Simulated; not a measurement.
# C_O in CaO (Fm-3m), charge −2, part 2 of 2

How does the lattice of CaO (Fm-3m) respond to C_O at charge −2, and which states lie at the filling edge? The model is a cell of 54 host atoms with 1 O taken out and 1 C put in.

Plane-wave PAW DFT, r2SCAN; relaxation and single points of a defect supercell at fixed charge in a uniform background.

So far: The starting structure; Relaxing the atoms, r2SCAN.

## Step 3: Single point

Level of this step: plane-wave PAW DFT, r2SCAN; single point of a charged defect supercell on the structure relaxed with r2SCAN; PAW set soft_1.

The relaxed structure is kept and the sampling changed to a 2×2×2 shifted mesh. This run also reports how far each state near the gap is spread.

The sampling is now a 2×2×2 shifted mesh.

qm2.point/input.yaml

```yaml
crystal:
  checkpoint: "../qm2.relax.run"
  host: checkpoint
total_charge: -2
basis:
  ecutwfc: 500
  xc_grid: 2
hamiltonian:
  xc: r2scan
  pseudopotentials: { kind: paw, paw: { folder: soft_1 } }
kpoints:
  mp_grid: { grid: [2, 2, 2], shift: [0.5, 0.5, 0.5] }
scf:
  occupations: { method: fermi_dirac, width: 0.01 }
  max_iter: 100
output:
  forces: true
  eigenvalues: true
  charged_corrections:
    epsilon: 3.85
    static_epsilon: 16.67
    defect_position: [0.5, 0.5, 0.5]
  eigenstates: { localisation: true }
  populations: true
checkpoint:
  read: "../qm2.relax.run"
  write: "../qm2.point.run"
  compress: false
  write_wavefunctions: false
  write_every: 100000
```

Command:

```console
$ dft run input.yaml --threads 4 --pin off --max-ram 15073MiB --backend cpu --events-out ev --progress --plain --runs-dir out
```

Numbers of over 12 decimals in the logs are rounded to 6 here.

The log of the run:

```text
[...]
crystal.checkpoint: the structure is that of <dir>, a `relax` run, at its step 7: its result, under r2scan at a charge of -2 e; 54 atoms read, 0 with a starting moment; crystal.structure_sha256 for this input is
[...]
Crystal: 54 atoms, lattice volume = 744.345 Å³
Basis set: ecut = 500 eV, 18883 PW (Γ), exchange–correlation on 150×150×150 points (8 copies of the dense FFT grid, shifted against one another)
Bands: 270, of which v1, the nominal top of the filled ones, is band 216 counted from 1 (215 counted from 0)
Symmetry: 1 space group operations
[...]
k-points: 4 of 8 (time reversal used)
[...]
Stability of the state it starts from, as read at its close in the unpolarized treatment: not read negative (Ritz values of 1 − χ₀K, real part plus size of imaginary part, from 0.98 to 1.7, by its mixing steps under no symmetry)
[...]
SCF iter   6: F=-64296.346600 eV  HF=-64296.346600 eV  |F-HF|=1.91e-8  |Δ(HF+E_count)|=   3.27e-7  Δρ=2.96e-6  dr2=5.77e-8  dr2_τ=5.29e-9  ethr=2.31e-11  ⟨swp⟩=16.2  Hψ=6181  notcnv=0
SCF 1 converged in 6 iterations: F = -64296.346600 eV  dr2 = 5.77e-8
[...]
SCF converged after 6 iterations
Free energy (F): -64296.346600 eV
[...]
Internal energy: -64296.346600 eV  (E = F + TS)
E sigma→0 (E₀):  -64296.346600 eV
Fermi energy:    11.166962 eV
[...]
--- Forces (eV/Å), atoms counted from 1 ---
  atom   1  Ca     0.00106389    -0.00005833    -0.00107086
  atom   2  O     -0.00042335    -0.00303028    -0.00230597
  [... 19 atoms left out ...]
  atom  22  O      0.00981270     0.00221268     0.00771689
  [... 3 atoms left out ...]
  atom  26  O      0.01139211     0.00941577     0.00251800
  [... 1 atom left out ...]
  atom  28  C      0.00021854     0.00034839     0.00059610
  atom  29  Ca    -0.01248571    -0.01022786    -0.05619697
  [... 3 atoms left out ...]
  atom  33  Ca     0.00091282    -0.05551934    -0.01086701
  [... 1 atom left out ...]
  atom  35  Ca     0.05706275    -0.00101546     0.01434487
  [... 8 atoms left out ...]
  atom  44  O      0.01587453    -0.00013371    -0.01548032
  atom  45  Ca    -0.05559173    -0.00005911    -0.01458360
  [... 1 atom left out ...]
  atom  47  Ca     0.00004859     0.05570400     0.01011051
  [... 3 atoms left out ...]
  atom  51  Ca     0.01343777     0.01044467     0.05314315
  [... 3 atoms left out ...]
  max |Σ_I F_I| component: 1.36e-2 eV/Å
--- Charged-cell corrections in eV (Makov–Payne, q = -2.000 e, ε = 3.850 of the electrons, 16.670 with the ions) ---
[...]
E_corr1          = +2.383980  (monopole, q²α_M/2εL)
  F Makov-Payne    = n/a  (the rows are of the electrons' constant alone; dft place-levels tells what screens the charge)
[...]
--- Band table (eV) ---
[...]
[... further k-points left out ...]
--- Löwdin populations: 54 sites ---
  site symbol       q [e]
     0     Ca      8.3407
     1      O      7.3749
  [... 19 atoms left out ...]
    21      O      7.3750
  [... 3 atoms left out ...]
    25      O      7.3751
  [... 1 atom left out ...]
    27      C      6.2408
    28     Ca      8.3752
  [... 3 atoms left out ...]
    32     Ca      8.3752
  [... 1 atom left out ...]
    34     Ca      8.3752
  [... 8 atoms left out ...]
    43      O      7.3752
    44     Ca      8.3752
  [... 1 atom left out ...]
    46     Ca      8.3752
  [... 3 atoms left out ...]
    50     Ca      8.3752
  [... 3 atoms left out ...]
  spilling = 0.019978 (of n_electrons = 432.000000)
```

Run time: 1.8 min. Hardware: 4 threads of Arm Neoverse V1, shared host; peak memory 4.8 GiB; 6.5 min of CPU time.

Reading the cycles: dr2 is the Hartree energy of the density residual (eV), the measure of convergence; HF is the Harris–Foulkes estimate of the energy, which meets the free energy F at convergence.

Under r2SCAN at a 2×2×2 shifted mesh the largest force component on this structure is 0.06 eV/Å.

States next to the filling edge at the first k-point, on the run's own zero (eigenstates.tsv). The participation number counts the atoms that a state is spread over, of 54; bands count from 0.

```
spin  band  energy (eV)  occupation  participation  largest share on  share
both   210        7.075        2.00           29.9               O16   0.04
both   211        7.209        2.00           28.9               O22   0.04
both   212        7.209        2.00           28.9               O16   0.04
both   213       10.453        2.00            2.8               C28   0.59
both   214       10.496        2.00            2.7               C28   0.59
both   215       10.497        2.00            2.7               C28   0.59
both   216       12.065        0.00           44.7              Ca49   0.03
both   217       12.065        0.00           44.7              Ca43   0.03
both   218       12.109        0.00           45.5              Ca53   0.03
both   219       12.562        0.00           45.2               Ca1   0.03
both   220       12.562        0.00           45.2               Ca1   0.03
```

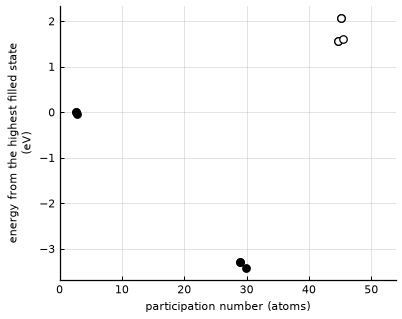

States next to the filling edge at the first k-point: energy against spread. Filled marks are occupied, open marks empty.

Under r2SCAN at the first k-point of a 2×2×2 shifted mesh, the highest filled state is spread over 3 of 54 atoms, and the lowest empty one, 1.57 eV above it, is spread over 45 of 54 atoms.

Valence electrons by atom (Löwdin), nearest atoms first, with the excess over far atoms of the same element, which can also hold differences between inequivalent host sites (the log counts sites from 0):

```
atom  distance from the centre (Å)  electrons  excess
 C28                          0.00      6.241       -
Ca45                          2.37      8.375   0.036
Ca33                          2.37      8.375   0.036
Ca51                          2.37      8.375   0.036
Ca29                          2.37      8.375   0.036
Ca47                          2.38      8.375   0.036
Ca35                          2.38      8.375   0.036
 O26                          3.47      7.375  -0.001
```

From the caveats of place-levels on the r2SCAN run of this state at a 2×2×2 shifted mesh, each cut to its opening words:

- charge −2: it parts from the run that its charge is read beside by 2 carriers, of which the mean alone is read, by its potential at epsilon 3.85, taken for that of held [...]
- charge −2: its alignment with the host at atomic sites is doubtful: the cell is too small to show whether the defect's potential has decayed: take a larger one

## Step 4: Outcome

```json
{"charge": "−2", "total moment": "none, the run has no spin polarisation", "energy gained in the first finished relaxation of this state as set up": "1.40 eV, from the randomly displaced start", "largest displacement from the ideal sites": "0.08 Å", "neighbours of C28": "Ca 2.37, Ca 2.37, Ca 2.37, Ca 2.37, Ca 2.37, Ca 2.37 Å", "correction by place-levels, image charge and alignment (r2SCAN)": "0.55 eV", "move of C28 off its site": "0.00 Å", "highest filled state at the first k-point": "spread over 3 of 54 atoms", "lowest empty state at the first k-point": "1.57 eV above it, spread over 45 of 54 atoms"}
```

What this shows: At charge −2 the cell relaxes by 1.40 eV from its start (a figure that depends in part on that start) in its first finished relaxation; after the last one (r2SCAN) atoms stand up to 0.08 Å from the ideal sites; at the first k-point the highest filled state is spread over 3 of 54 atoms and the lowest empty one lies 1.57 eV above it. place-levels (r2SCAN) holds charge −2 at 0 μB, and puts (−1/−2) at 3.64 eV above the valence top, with a gap of 4.20 eV. The energy fell by 1.401 eV from the randomly displaced start; against the sites as typed, O44 ends farthest off, by 0.08 Å, once the mean shift is taken out. Against a neutral run at the same places, place-levels reads the difference in charge as narrow (1.19 Å where it is widest against the cell, wide from 1.44 Å); the carrier so read can be that of either run. What this leaves open: r2SCAN makes the gap too small and tends to spread out bound carriers.

[Logs are printed without paths, hosts, clocks, repeated set-up lines and the standing remarks that a program may print on its own settings, such as how far it seeks lower states.]

[Hosts, paths, dates, database ids (printed as entryN), source tags and the programs' standing remarks are cut or masked in the printed files.]

[A defect's name tells the site on which it was built; relaxed atoms can leave that site.]

[For some hosts the program warned that the k-mesh of the response run may be too coarse for force constants and the static dielectric constant; such warnings are not shown here.]
